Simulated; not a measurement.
# BSiP+ (doublet): from Hartree-Fock to the top rungs, def2-QZVPP

Aim: climb from Hartree-Fock through coupled cluster for BSiP+ (doublet) at one geometry and basis, and see what each rung misses.

Program: an electronic-structure code, Gaussian basis. Level of theory: def2-QZVPP, core rule «outside noble gas», up to 11 orbitals frozen. These are calculated values, not measurements.

To be run: UHF; ROHF; CCSD(T) on UHF.

2 further runs of the same task are left out: 2 set aside as unsound or not needed.

## 1. The geometry

The geometry is a PBE0/def2-TZVP stationary point (not a proven minimum) of the parent state, kept for this charge and spin.

3 atoms, charge 1, spin multiplicity 2.

Atoms are counted from 1 here; the program's logs count them from 0.

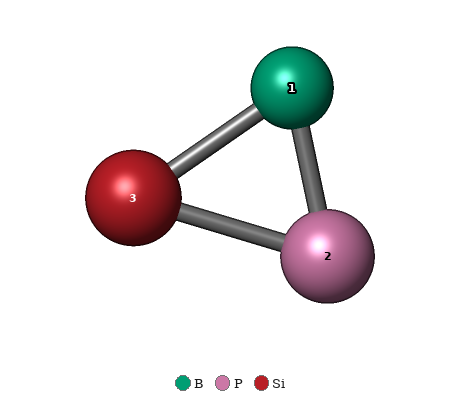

The geometry (boron teal, phosphorus pink, silicon red); atoms are numbered from 1 in the order of the file.

In the tables R marks a restricted open-shell determinant and U an unrestricted one; energies count from the table's Hartree-Fock row.

## 2. UHF

in.yaml reads:

```yaml
crystal:
  periodic: [false, false, false]
  atoms:
    - {symbol: B, position_ang: [0.000000, -1.336957, 0.188448]}
    - {symbol: P, position_ang: [0.000000, 0.294228, 0.979363]}
    - {symbol: Si, position_ang: [0.000000, 0.190151, -1.152618]}
basis:
  gaussian: {orbitals: "def2-QZVPP.json"}
total_charge: 1
magnetization: {spin_polarized: true, initial_magnetization: 1}
hamiltonian: {xc: hf}
output: {orbitals: {seedname: orbitals}}
```

The run is started by

```
> dft run in.yaml --threads 1 --pin off --events-out ev --progress --plain --max-ram 2393MiB
```

Output:

```text
Functional definition: HF
  name "HF"
  cite "Fock, Z. Phys. 61, 126 (1930) doi:10.1007/BF01340294"
  parent pbe
  exchange = exact_x
  correlation = 0
1102 factors; their error is unknown
mean field evaluation 1: about -17793.1272 eV, gradient 1.8e1 eV
mean field evaluation 2: about -17794.8218 eV, gradient 9.6e0 eV
mean field evaluation 4: about -17795.4801 eV, gradient 1.6e0 eV
mean field evaluation 8: about -17795.7928 eV, gradient 8.8e-1 eV
mean field evaluation 16: about -17795.9942 eV, gradient 1.8e-1 eV
mean field evaluation 32: about -17796.1020 eV, gradient 2.1e-5 eV
mean field evaluation 64: about -17794.1473 eV, gradient 6.4e0 eV
mean field evaluation 96: about -17796.0515 eV, gradient 5.0e-1 eV
mean field evaluation 128: about -17795.6545 eV, gradient 2.4e0 eV
mean field evaluation 160: about -17790.4300 eV, gradient 9.1e0 eV
mean field evaluation 192: about -17794.6980 eV, gradient 2.1e0 eV
mean field evaluation 224: about -17795.9891 eV, gradient 2.5e-1 eV
mean field -17796.10197873 eV, -653.9946850870 hartree, gradient 2.1e-5 eV, S^2 1.563217; 3 other end points of the search recorded, 0 dependent functions left out
reference -17796.10197873 eV, -653.9946850870 hartree; 17, 16 occupied and 180, 181 virtual orbitals, 1102 factors
Total energy: -17796.10197873 eV, -653.9946850870 hartree
```

Run time: 42 s. Hardware: 1 thread of Arm Neoverse V1, shared host; peak memory 0.54 GiB.

From the report: ⟨S²⟩ of the determinant 1.563 (pure doublet: 0.75). The determinant is far from a pure spin state, so its energy mixes those of several spin states (harmless only where they are near-degenerate, as at dissociation).

## 3. ROHF

Changes to in.yaml since step 2:

```diff
@@ -9,3 +9,3 @@
 total_charge: 1
-magnetization: {spin_polarized: true, initial_magnetization: 1}
+magnetization: {spin_polarized: false, initial_magnetization: 1}
 hamiltonian: {xc: hf}
```

Launched as before.

Output:

```text
Functional definition: HF
  name "HF"
  cite "Fock, Z. Phys. 61, 126 (1930) doi:10.1007/BF01340294"
  parent pbe
  exchange = exact_x
  correlation = 0
1102 factors; their error is unknown
mean field evaluation 1: about -17793.1986 eV, gradient 2.4e1 eV
mean field evaluation 2: about -17794.4913 eV, gradient 1.4e1 eV
mean field evaluation 4: about -17795.2371 eV, gradient 1.5e0 eV
mean field evaluation 8: about -17795.3970 eV, gradient 4.9e-1 eV
mean field evaluation 16: about -17795.5188 eV, gradient 1.9e-1 eV
mean field evaluation 32: about -17795.3604 eV, gradient 1.5e0 eV
mean field evaluation 64: about -17791.7976 eV, gradient 7.9e0 eV
mean field evaluation 96: about -17794.0559 eV, gradient 7.0e0 eV
mean field evaluation 128: about -17795.2373 eV, gradient 1.5e0 eV
mean field -17795.51970303 eV, -653.9732868499 hartree, gradient 1.5e-5 eV, S^2 0.750000; 1 other end points of the search recorded, 0 dependent functions left out
reference -17795.51970303 eV, -653.9732868499 hartree; 17, 16 occupied and 180, 181 virtual orbitals, 1102 factors
Total energy: -17795.51970303 eV, -653.9732868499 hartree
```

It took 26 s on 1 thread of Arm Neoverse V1, shared host; peak memory 0.53 GiB.

## 4. CCSD(T) on UHF

Changes to in.yaml since step 3:

```diff
@@ -9,4 +9,3 @@
 total_charge: 1
-magnetization: {spin_polarized: false, initial_magnetization: 1}
-hamiltonian: {xc: hf}
-output: {orbitals: {seedname: orbitals}}
+magnetization: {spin_polarized: true, initial_magnetization: 1}
+correlation: {method: ccsd_t, electrons: outside_noble_gas}
```

The run is started by

```
> dft run in.yaml --threads 4 --pin off --events-out ev --progress --plain --max-ram 9574MiB
```

Output:

```text
Functional definition: HF
  name "HF"
  cite "Fock, Z. Phys. 61, 126 (1930) doi:10.1007/BF01340294"
  parent pbe
  exchange = exact_x
  correlation = 0
1186 factors; integrals over basis functions are off by at most 1.0e-3 eV
mean field evaluation 1: about -17793.2204 eV, gradient 1.8e1 eV
mean field evaluation 2: about -17793.2256 eV, gradient 1.8e1 eV
mean field evaluation 4: about -17795.4489 eV, gradient 2.6e0 eV
mean field evaluation 8: about -17795.8170 eV, gradient 9.7e-1 eV
mean field evaluation 16: about -17796.1019 eV, gradient 1.3e-1 eV
mean field evaluation 32: about -17795.5259 eV, gradient 4.4e-1 eV
mean field evaluation 64: about -17795.6047 eV, gradient 2.8e-1 eV
mean field evaluation 96: about -17796.1017 eV, gradient 7.2e-2 eV
mean field evaluation 128: about -17795.9232 eV, gradient 1.0e0 eV
mean field evaluation 160: about -17795.5754 eV, gradient 4.6e-1 eV
mean field evaluation 192: about -17794.2643 eV, gradient 2.5e0 eV
mean field evaluation 224: about -17795.6330 eV, gradient 3.9e-1 eV
mean field evaluation 256: about -17795.4833 eV, gradient 4.5e-1 eV
mean field evaluation 288: about -17795.5892 eV, gradient 1.1e-1 eV
mean field evaluation 320: about -17795.5904 eV, gradient 1.0e-1 eV
mean field evaluation 352: about -17794.9513 eV, gradient 3.8e-4 eV
mean field evaluation 384: about -17795.5901 eV, gradient 7.7e-2 eV
mean field evaluation 416: about -17795.6029 eV, gradient 1.8e-1 eV
mean field evaluation 448: about -17794.6562 eV, gradient 7.7e-1 eV
mean field evaluation 480: about -17794.9511 eV, gradient 4.8e-2 eV
mean field evaluation 512: about -17795.6102 eV, gradient 4.4e-1 eV
mean field -17796.10222761 eV, -653.9946942333 hartree, gradient 4.6e-6 eV, S^2 1.563219; 18 other end points of the search recorded, 0 dependent functions left out
determinant -17796.10222761 eV, -653.9946942333 hartree, with singles and doubles -17804.91191292 eV, -654.3184441971 hartree
determinant -17795.65438415 eV, -653.9782362899 hartree, with singles and doubles -17804.59813562 eV, -654.3069130938 hartree
determinant -17795.18671591 eV, -653.9610497990 hartree, with singles and doubles -17803.80623504 eV, -654.2778112843 hartree
determinant -17794.95125312 eV, -653.9523967008 hartree, with singles and doubles -17803.34070463 eV, -654.2607033572 hartree
determinant -17794.89041578 eV, -653.9501609700 hartree, with singles and doubles -17803.03285911 eV, -654.2493902434 hartree
determinant -17794.61131940 eV, -653.9399043671 hartree, with singles and doubles -17803.81730075 eV, -654.2782179417 hartree
determinant -17796.10222761 eV, -653.9946942333 hartree, with singles and doubles -17804.78390664 eV, -654.3137400529 hartree
determinant -17795.65438415 eV, -653.9782362899 hartree, with singles and doubles -17804.55752543 eV, -654.3054206971 hartree
determinant -17795.44855948 eV, -653.9706723726 hartree, with singles and doubles -17804.94321212 eV, -654.3195944215 hartree
determinant -17795.44855948 eV, -653.9706723726 hartree, with singles and doubles -17804.75214069 eV, -654.3125726759 hartree
11 core orbitals not correlated: weight in the atoms' cores, before any rotation towards them, 1.000 or more for the frozen orbitals, at most 0.000 for the correlated occupied ones
reference -17796.10222761 eV, -653.9946942333 hartree; 6, 5 occupied and 180, 181 virtual orbitals, 1186 factors
second order -7.67421171 eV of doubles, -0.00000000 eV of singles
cycle   1  -8.68167804 eV  change    9.8e-7 eV  update   2.0e-6
perturbative correction -0.72416937 eV, -0.0266127337 hartree
Total energy: -17805.50807503 eV, -654.3403527504 hartree
```

It took 4.1 min on 4 threads of Arm Neoverse V1, shared host; peak memory 5.1 GiB.

From the report: ⟨S²⟩ of the determinant 1.563 (pure doublet: 0.75); correlation -9.4058 eV; T1 0.087; largest double amplitude 0.07. The determinant is far from a pure spin state, so its energy mixes those of several spin states (harmless only where they are near-degenerate, as at dissociation).

## 5. Misses and costs

No level here is safe as a reference; UCCSD(T) serves as a yardstick only. Rows without a time come out of other runs: HF, MP2 and CCSD of CCSD(T), CCSDT of CCSDT(Q).

Differences are taken before rounding.

```
  method  energy from the lowest RHF (kcal/mol)  from UCCSD(T) (kcal/mol)     time
     RHF                                   0.00                   +230.34         
     UHF                                 -13.43                   +216.90         
    UMP2                                -190.40                    +39.93         
   UCCSD                                -213.64                    +16.70         
UCCSD(T)                                -230.34                         0  4.1 min
```

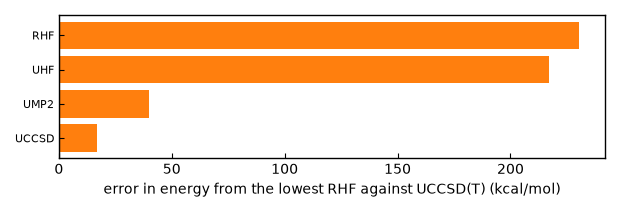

Deviations from UCCSD(T), method by method.

## 6. What came out

```
                     quantity            value
UCCSD(T) below the RHF energy       -9.9884 eV
           UMP2 from UCCSD(T)  +39.93 kcal/mol
```

Warnings: spin contamination.
